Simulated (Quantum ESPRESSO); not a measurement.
# Band structure of HfO₂

HfO₂ (space group Fm3̄m, No. 225), a = 5.115 Å. The plot shows bands computed with PBE in Quantum ESPRESSO (a plane-wave cutoff of 544 eV and 10 × 10 × 10 k-points). Zero is the top of the valence band.

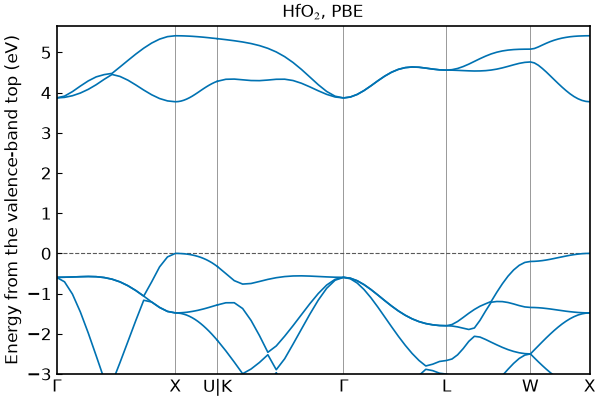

## Read from the plot

1. Where on the path does the valence band peak?
2. Where does the lowest empty state lie?
3. Is the gap on this path direct, and how large is it?

## Answers

1. At X.
2. At X.
3. Direct, 3.77 eV.

Gaps from PBE tend to fall short of measured ones, often by a third or more. The run leaves out spin–orbit coupling, which for Hf splits and shifts bands noticeably. Pure HfO₂ takes this form only at high temperature.

Measured cost of this study's runs, whether or not they are used above (Quantum ESPRESSO's pw.x, PBE, HfO2, 3 atoms, cutoff 544.2 eV), all on 4 MPI ranks of Intel Xeon Platinum 8259CL at 2.50GHz (Skylake/Cascade Lake), shared host:

| run | k-mesh | wall time |
| --- | --- | --- |
| SCF | 10×10×10 | 7 s |
| bands at fixed density | – | 6.4 s |

Each time is that of one step. Some steps read the files of earlier runs, which need not all be listed here.

[This study's Quantum ESPRESSO runs used version 7.5.]
